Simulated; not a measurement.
# Thermal expansion of InP

InP, cubic, space group F4̄3m (No. 216), with a = 5.894 Å. Computed with PBE+D3(BJ) phonons from the program in the quasi-harmonic approximation.

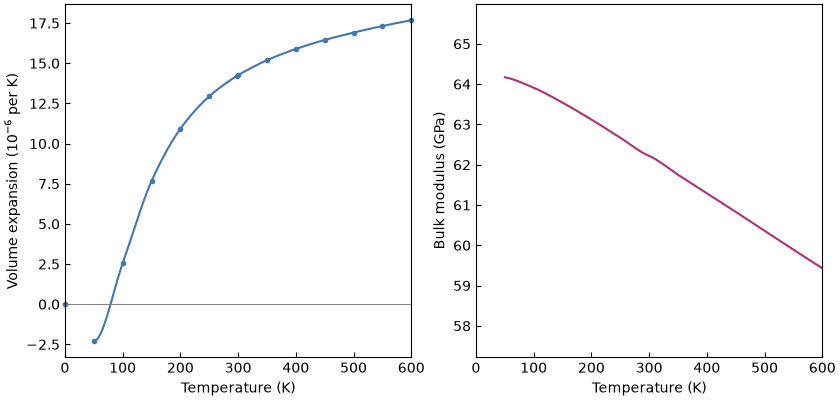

At 300 K the volume grows by 14.3 × 10⁻⁶ per kelvin, which is 4.8 × 10⁻⁶ for a length. Below about 80 K the coefficient is negative: there the crystal contracts as it warms. The bulk modulus falls from 64 GPa near 0 K to 59 GPa at 600 K. These are quasi-harmonic values: phonons at several volumes, no other anharmonic effects.

Cost of the run (DFPT phonons and thermal expansion, PBE+D3(BJ), InP, 2 atoms, k-mesh 8×8×8, cutoff 487.2 eV, q-mesh 4×4×4): 10 min of wall time on 4 threads of Arm Neoverse V1, shared host.
